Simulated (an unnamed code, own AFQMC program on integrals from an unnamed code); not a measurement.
# CuHO (triplet): AFQMC on the coupled-cluster ladder as a fragment species, def2-TZVP, part 2 of 2

unnamed code, Gaussian basis, and an in-house AFQMC program on its integrals; all values are calculated; def2-TZVP, frozen cores. Earlier steps stand in the parts before.

### 6 B3LYP (unrestricted)

Contents of in.yaml:

```yaml
crystal:
  periodic: [false, false, false]
  atoms:
    - {symbol: Cu, position_ang: [0.530446, -0.207343, 0.016650]}
    - {symbol: O, position_ang: [2.153911, -0.951193, 0.154217]}
    - {symbol: H, position_ang: [2.246833, -1.718433, 0.733903]}
basis:
  gaussian: {orbitals: def2-TZVP}
magnetization: {spin_polarized: true, initial_magnetization: 2}
hamiltonian: {xc: {name: B3LYP}}
```

Run with:

```console
$ dft run in.yaml --threads 1 --pin off --events-out ev --progress --plain --max-ram 8192MiB --backend cpu
```

What it wrote:

```text
Functional definition: B3LYP
  name "B3LYP"
  cite "Stephens, Devlin, Chabalowski & Frisch, J. Phys. Chem. 98, 11623 (1994) doi:10.1021/j100096a001"
  cite "Becke, Phys. Rev. A 38, 3098 (1988) doi:10.1103/PhysRevA.38.3098"
  cite "Lee, Yang & Parr, Phys. Rev. B 37, 785 (1988) doi:10.1103/PhysRevB.37.785"
  cite "Vosko, Wilk & Nusair, Can. J. Phys. 58, 1200 (1980) doi:10.1139/p80-159"
  parameter a0 = 0.2
  parameter ax = 0.72
  parameter ac = 0.81
  exchange = (1 - a0 - ax)*slater_x + ax*b88_x + a0*exact_x
  correlation = (1 - ac)*vwn_rpa_c + ac*lyp_c
737 factors; their error is unknown
mean field evaluation 1: about -46697.7825 eV, gradient 4.3e1 eV
mean field evaluation 2: about -46625.9577 eV, gradient 1.3e2 eV
mean field evaluation 4: about -46703.7095 eV, gradient 1.5e1 eV
mean field evaluation 8: about -46704.1936 eV, gradient 2.9e-1 eV
mean field evaluation 16: about -46704.2268 eV, gradient 1.7e-3 eV
mean field evaluation 32: about -46704.2319 eV, gradient 3.3e-2 eV
mean field evaluation 64: about -46703.5899 eV, gradient 1.1e1 eV
mean field -46704.23223536 eV, -1716.3488773840 hartree, gradient 9.4e-6 eV, S^2 2.003707; 8 other end points of the search recorded, 0 dependent functions left out
reference -46704.23243404 eV, -1716.3488846852 hartree; 20, 18 occupied and 62, 64 virtual orbitals, 737 factors
Total energy: -46704.23243404 eV, -1716.3488846852 hartree
```

Run time: 14 s. Hardware: 1 thread of AMD EPYC 7R13 (Zen 3), shared host; peak memory 2.7 GiB.

From the report: ⟨S²⟩ of the determinant 2.004 (pure triplet: 2.00).

### 7 wB97M-V (unrestricted)

Changes to in.yaml since step 6:

```diff
@@ -9,2 +9,3 @@
 magnetization: {spin_polarized: true, initial_magnetization: 2}
-hamiltonian: {xc: {name: B3LYP}}
+hamiltonian: {xc: {name: wB97M-V}}
+output: {orbitals: {seedname: orbitals}}
```

The command is unchanged.

What it wrote:

```text
Functional definition: wB97M-V
  name "wB97M-V"
  cite "Mardirossian & Head-Gordon, J. Chem. Phys. 144, 214110 (2016) doi:10.1063/1.4952647"
  cite "Becke, J. Chem. Phys. 107, 8554 (1997) doi:10.1063/1.475007"
  cite "Vydrov & Van Voorhis, J. Chem. Phys. 133, 244103 (2010) doi:10.1063/1.3521275"
  # Of w^i u^j: cxij and so on, Table III.
  parameter omega = 0.3/bohr
  parameter cx = 0.15
  parameter cx01 = 1.007
  parameter cx10 = 0.259
  parameter css00 = 0.443
  parameter css04 = -1.437
  parameter css10 = -4.535
  parameter css20 = -3.390
  parameter css43 = 4.278
  parameter cos00 = 1.000
  parameter cos10 = 1.358
  parameter cos20 = 2.924
  parameter cos21 = -8.812
  parameter cos60 = -1.390
  parameter cos61 = 9.142
  parameter b = 6.0
  parameter c = 0.01
  gx(w, u) = 1 - cx + cx01*u + cx10*w
  gss(w, u) = css00 + css04*u^4 + css10*w + css20*w^2 + css43*w^4*u^3
  gos(w, u) = cos00 + cos10*w + (cos20 + cos21*u)*w^2 + (cos60 + cos61*u)*w^6
  exchange = spin_sum(e_x_unif_sr(omega)*gx(b97_w, b97_u_x)) + cx*exact_x_sr(omega) + exact_x_lr(omega)
  correlation = spin_sum(e_c_pw_mod_same_spin*gss(b97_w, b97_u_same))
      + integral(e_c_pw_mod_opposite_spin*gos(b97_w_opposite, b97_u_opposite)) + vv10(b, c)
726 factors; their error is unknown
128 factors; integrals over basis functions are off by at most 6.0e-5 eV
mean field evaluation 1: about -46695.4565 eV, gradient 3.4e1 eV
mean field evaluation 2: about -46692.9580 eV, gradient 4.4e1 eV
mean field evaluation 4: about -46699.4769 eV, gradient 1.6e0 eV
mean field evaluation 8: about -46699.5187 eV, gradient 1.2e-1 eV
mean field evaluation 16: about -46699.5327 eV, gradient 5.8e-3 eV
mean field evaluation 32: about -46699.5327 eV, gradient 4.3e-5 eV
mean field -46699.53268298 eV, -1716.1761720193 hartree, gradient 2.0e-6 eV, S^2 2.002688; 5 other end points of the search recorded, 0 dependent functions left out
reference -46699.53272676 eV, -1716.1761736283 hartree; 20, 18 occupied and 62, 64 virtual orbitals, 726 factors
Total energy: -46699.53272676 eV, -1716.1761736283 hartree
```

Run time: 27 s. Hardware: 1 thread of AMD EPYC 7R13 (Zen 3), shared host; peak memory 2.7 GiB.

From the report: ⟨S²⟩ of the determinant 2.003 (pure triplet: 2.00).

### 8 B2PLYP (unrestricted)

Changes to in.yaml since step 7:

```diff
@@ -9,3 +9,3 @@
 magnetization: {spin_polarized: true, initial_magnetization: 2}
-hamiltonian: {xc: {name: wB97M-V}}
-output: {orbitals: {seedname: orbitals}}
+hamiltonian: {xc: {name: B2PLYP}}
+correlation: {electrons: outside_noble_gas}
```

The command is unchanged.

What it wrote:

```text
Functional definition: B2PLYP
  name "B2PLYP"
  cite "Grimme, J. Chem. Phys. 124, 034108 (2006) doi:10.1063/1.2148954"
  cite "Becke, Phys. Rev. A 38, 3098 (1988) doi:10.1103/PhysRevA.38.3098"
  cite "Lee, Yang & Parr, Phys. Rev. B 37, 785 (1988) doi:10.1103/PhysRevB.37.785"
  parameter a = 0.53
  parameter c = 0.27
  exchange = (1 - a)*b88_x + a*exact_x
  correlation = (1 - c)*lyp_c + c*(mp2_os + mp2_ss)
725 factors; integrals over basis functions are off by at most 1.7e-3 eV
mean field evaluation 1: about -46683.8919 eV, gradient 3.2e1 eV
mean field evaluation 2: about -46683.9810 eV, gradient 3.2e1 eV
mean field evaluation 4: about -46687.5107 eV, gradient 6.7e0 eV
mean field evaluation 8: about -46687.7751 eV, gradient 2.3e-1 eV
mean field evaluation 16: about -46687.7869 eV, gradient 5.9e-2 eV
mean field evaluation 32: about -46687.7874 eV, gradient 4.5e-5 eV
mean field evaluation 64: about -46687.2332 eV, gradient 7.6e0 eV
mean field -46687.78737373 eV, -1715.7445398655 hartree, gradient 4.4e-6 eV, S^2 2.002649; 6 other end points of the search recorded, 0 dependent functions left out
10 core orbitals not correlated: weight in the atoms' cores, before any rotation towards them, 1.000 or more for the frozen orbitals, at most 0.000 for the correlated occupied ones
reference -46687.78749934 eV, -1715.7445444817 hartree; 10, 8 occupied and 62, 64 virtual orbitals, 725 factors
second order -19.12951462 eV of doubles, -0.00000000 eV of singles
Total energy: -46692.95246828 eV, -1715.9343535895 hartree
```

It took 8.5 s on 1 thread of AMD EPYC 7R13 (Zen 3), shared host; peak memory 2.7 GiB.

From the report: ⟨S²⟩ of the determinant 2.003 (pure triplet: 2.00).

### 9 Phaseless AFQMC, CISD trial on UHF

It reads the integrals that the CCSD(T) run on this determinant wrote.

Run with:

```console
$ afqmc ham --method phaseless --trial cisd --walkers 4000 --populations 20 --least-time 60 --time-step 0.005 --steps-per-block 50 --equilibration-blocks 40 --max-blocks 4000 --target-error 0.00026 --factor-cut 1e-05 --start spin_pure --seed 1545 --release-times 0.24,0.51,0.99,1.5 --release-step 0.03 --release-every 4 --taylor-order 6
```

What it wrote:

```text
orbitals 72  electrons 10 8  factors 583 of 725
reference energy -1714.39698014 Eh
CCSD correlation -0.55135602 Eh in 25 cycles, weight of the determinant in the CISD state 0.8451
energy of the start -1714.948381 Eh
 block  time / (1/Eh)  mean weight  energy / Eh
     1     0.250  0.9992  -1714.945812
     2     0.500  1.0002  -1714.953696
     3     0.750  0.9998  -1714.956930
     4     1.000  1.0002  -1714.959460
     5     1.250  0.9998  -1714.959825
     6     1.500  0.9997  -1714.962508
     7     1.750  1.0000  -1714.962334
     8     2.000  0.9999  -1714.961918
     9     2.250  0.9999  -1714.962267
    10     2.500  1.0006  -1714.962588
    13     3.250  1.0003  -1714.965646
    16     4.000  1.0000  -1714.964680
    19     4.750  1.0000  -1714.966525
    22     5.500  0.9996  -1714.964660
    25     6.250  1.0000  -1714.964675
    28     7.000  0.9992  -1714.965881
    31     7.750  1.0001  -1714.964150
    34     8.500  0.9995  -1714.965945
    37     9.250  0.9992  -1714.965707
    40    10.000  0.9994  -1714.965520
    43    10.750  1.0002  -1714.963184
    46    11.500  1.0005  -1714.964892
    49    12.250  1.0001  -1714.964299
    52    13.000  1.0002  -1714.962463
    55    13.750  1.0002  -1714.963399
    58    14.500  0.9996  -1714.965032
    61    15.250  0.9998  -1714.967189
    64    16.000  0.9999  -1714.965862
    67    16.750  0.9996  -1714.965087
    70    17.500  0.9999  -1714.967725
    73    18.250  0.9996  -1714.965391
    76    19.000  1.0000  -1714.964492
    79    19.750  1.0003  -1714.963216
    82    20.500  1.0000  -1714.963696
    85    21.250  1.0012  -1714.964784
    88    22.000  0.9990  -1714.965974
    91    22.750  1.0001  -1714.966420
    94    23.500  0.9998  -1714.964858
    97    24.250  1.0003  -1714.964445
   100    25.000  1.0009  -1714.964634
   103    25.750  1.0006  -1714.964614
   106    26.500  1.0005  -1714.967580
   109    27.250  1.0007  -1714.962116
   112    28.000  1.0004  -1714.965700
   115    28.750  1.0008  -1714.963472
   118    29.500  0.9997  -1714.964799
   121    30.250  0.9993  -1714.966261
   124    31.000  1.0001  -1714.964299
   127    31.750  0.9998  -1714.967731
   130    32.500  0.9999  -1714.961463
   133    33.250  0.9996  -1714.964046
   136    34.000  1.0010  -1714.968029
   139    34.750  1.0007  -1714.964105
   142    35.500  1.0002  -1714.966504
   145    36.250  0.9999  -1714.963045
   148    37.000  1.0005  -1714.964487
error from the spread of 20 populations
released: time / (1/Eh)  energy / Eh  error  mean overlap
  0.24  -1714.965323  0.000234  0.9981
  0.51  -1714.964694  0.000768  0.9962
  0.99  -1714.964900  0.002232  0.9904
  1.50  -1714.967415  0.000724  0.9751
energy -1714.964763 +/- 0.000210 Eh
```

Hardware: 1 × NVIDIA H100 80GB HBM3 with 2 threads of AMD EPYC 7R13 (Zen 3), shared host.

Energy -46666.5686 ± 0.0057 eV. Caveats: constraint bias not in the error.

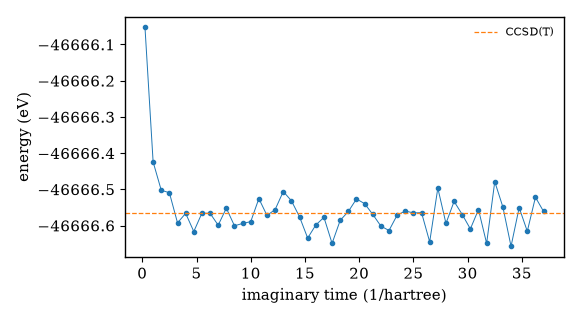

Block energies along the walk.

### 10 AFQMC on the ladder

On the UHF determinant, counted from CCSD(T) (a yardstick, not exact):

| level | energy (eV) | from CCSD(T) (meV) | statistical error (meV) |
| --- | --- | --- | --- |
| HF | -46651.1184 | +15448.2 |  |
| MP2 | -46666.4903 | +76.3 |  |
| CCSD | -46666.1216 | +445.0 |  |
| CCSD(T) | -46666.5666 | 0.0 |  |
| Phaseless AFQMC, CISD trial, step 0.005, 4000 walkers | -46666.5686 | -2.0 | 5.7 |

The functionals' totals stand on their own zeros and serve differences with other points: PBE -46694.216 eV; r2SCAN -46701.641 eV; PBE0 -46693.970 eV; B3LYP -46704.232 eV; wB97M-V -46699.533 eV; B2PLYP -46692.952 eV.

### 11 Outcome

This closing draws on all 2 parts.

| quantity | value |
| --- | --- |
| Phaseless AFQMC, CISD trial on UHF from CCSD(T) | -2.0 ± 5.7 meV |

What this shows: On UHF the phaseless walk with the CISD trial lies -2.0 meV from CCSD(T), within three error bars. Error bars are statistical and leave out the constraint, the time step and what remains of the start.
